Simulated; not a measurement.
# PH+ (doublet): trial inputs and their diagnosis at distance P1–H2 = 1.779 Å

3 inputs are run for PH+ (doublet) as typed; the log has to tell whether the result can be used and what must change.

The runs use an electronic-structure code, Gaussian basis; the settings change from run to run.

27 further runs of the same task are left out: 1 for a known fault of the program, 20 that didn't finish, 6 set aside as unsound or not needed.

**1. What is computed**

The geometry derives from a PBE0/def2-TZVP stationary point (not a proven minimum). One bond is set to the value named and the two fragments are kept rigid.

2 atoms, charge 1, spin multiplicity 2.

Atoms are counted from 1 here; the program's logs count them from 0.

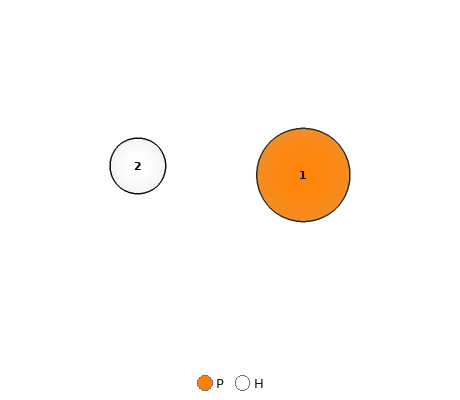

The geometry (phosphorus orange, hydrogen white); atoms are numbered from 1 in the order of the file.

**2. Attempt 1**

in.yaml

```yaml
crystal:
  periodic: [false, false, false]
  atoms:
    - {symbol: P, position_ang: [0.000000, 0.000000, 0.000000]}
    - {symbol: H, position_ang: [0.000000, 0.000000, 1.779000]}
basis:
  gaussian: {orbitals: "6-31++G**"}
total_charge: 1
magnetization: {spin_polarized: false, initial_magnetization: 1}
correlation: {method: sc_nevpt2, electrons: all, active_space: {window: {electrons: 3, orbitals: 3}, states: [{multiplicity: 2, irrep: T2g, weights: [1]}]}}
```

Launch:

```sh
dft run in.yaml --threads 1 --pin off --events-out ev --progress --plain --max-ram 2393MiB
```

What it wrote:

```text
Functional definition: HF
  name "HF"
  cite "Fock, Z. Phys. 61, 126 (1930) doi:10.1007/BF01340294"
  parent pbe
  exchange = exact_x
  correlation = 0
425 factors; integrals over basis functions are off by at most 2.0e-7 eV
mean field evaluation 1: about -9275.4318 eV, gradient 4.8e0 eV
mean field evaluation 2: about -9275.4324 eV, gradient 4.8e0 eV
mean field evaluation 4: about -9275.5908 eV, gradient 2.6e-1 eV
mean field evaluation 8: about -9275.5911 eV, gradient 4.8e-5 eV
mean field evaluation 16: about -9275.5911 eV, gradient 6.7e-6 eV
mean field -9275.59112719 eV, -340.8716867028 hartree, gradient 1.5e-6 eV, S^2 0.750000; 2 other end points of the search recorded, 0 dependent functions left out
reference -9275.59112719 eV, -340.8716867028 hartree; 8, 7 occupied and 21, 22 virtual orbitals, 425 factors
Error: the irrep T2g is not accepted for these orbitals, which take A1, B1, B2, A2, or 1 to 4
```

Run time: 0.18 s. Hardware: 1 thread of Arm Neoverse V1, shared host.

Diagnosis: The run stopped with an error. The symmetry label isn't in the molecule's group. Fix: name an irrep that the log lists.

**3. Attempt 2**

in.yaml

```yaml
crystal:
  periodic: [false, false, false]
  atoms:
    - {symbol: P, position_ang: [0.000000, 0.000000, 0.000000]}
    - {symbol: H, position_ang: [0.000000, 0.000000, 1.779000]}
basis:
  gaussian: {orbitals: STO-3G, fitting: {mean_field: def2-universal-jkfit}}
total_charge: 1
magnetization: {spin_polarized: false, initial_magnetization: 1}
correlation: {active_space: {window: {electrons: 3, orbitals: 3}, places: [1, 2]}}
scf: {lower_state_search: off}
```

Same command.

What it wrote:

```text
Error: invalid value for `correlation.active_space`: name one of window, places and ras
```

Run time: 0.03 s. Hardware: 1 thread of Arm Neoverse V1, shared host.

**Diagnosis.** The run was refused. The active space is defined twice. To mend it, keep one definition.

**4. Attempt 3**

in.yaml

```yaml
crystal:
  periodic: [false, false, false]
  atoms:
    - {symbol: P, position_ang: [0.000000, 0.000000, 0.000000]}
    - {symbol: H, position_ang: [0.000000, 0.000000, 1.779000]}
basis:
  gaussian: {orbitals: aug-cc-pVDZ}
total_charge: 1
magnetization: {spin_polarized: false, initial_magnetization: 1}
correlation: {method: sc_nevpt2, electrons: outside_noble_gas, active_space: {window: {electrons: 3, orbitals: 3}, states: [{multiplicity: 2, weights: [1, 1, 1, 1, 1, 1, 1, 1, 1, 1, 1, 1, 1, 1, 1, 1, 1, 1, 1, 1, 1, 1, 1, 1, 1, 1, 1, 1, 1, 1]}]}}
```

The command is unchanged.

What it wrote:

```text
Functional definition: HF
  name "HF"
  cite "Fock, Z. Phys. 61, 126 (1930) doi:10.1007/BF01340294"
  parent pbe
  exchange = exact_x
  correlation = 0
598 factors; integrals over basis functions are off by at most 1.1e-7 eV
mean field evaluation 1: about -9276.0550 eV, gradient 5.0e0 eV
mean field evaluation 2: about -9276.0548 eV, gradient 5.0e0 eV
mean field evaluation 4: about -9276.2356 eV, gradient 3.0e-1 eV
mean field evaluation 8: about -9276.2362 eV, gradient 2.3e-6 eV
mean field evaluation 16: about -9276.2362 eV, gradient 1.4e-6 eV
mean field -9276.23624927 eV, -340.8953945018 hartree, gradient 2.3e-6 eV, S^2 0.750000; 2 other end points of the search recorded, 0 dependent functions left out
reference -9276.23624927 eV, -340.8953945018 hartree; 8, 7 occupied and 28, 29 virtual orbitals, 598 factors
Error: 30 states are sought, and the space of determinants holds 8 states of this symmetry and spin
```

Wall time 0.33 s (1 thread of Arm Neoverse V1, shared host).

What is wrong: The run stopped with an error. The list of states asked for (weights, spin or count) can't be met. Fix: mend what the message names.

**5. How the runs ended**

| attempt | level | ended | cause | time |
| --- | --- | --- | --- | --- |
| 1 | NEVPT2(3,3)/6-31++G** | stopped by an error | the symmetry label isn't in the molecule's group | 0.18 s |
| 2 | CASSCF(3,3)/STO-3G | refused | the active space is defined twice | 0.03 s |
| 3 | NEVPT2(3,3)/aug-cc-pVDZ | stopped by an error | the list of states asked for (weights, spin or count) can't be met | 0.33 s |

2 stopped by an error, 1 refused.
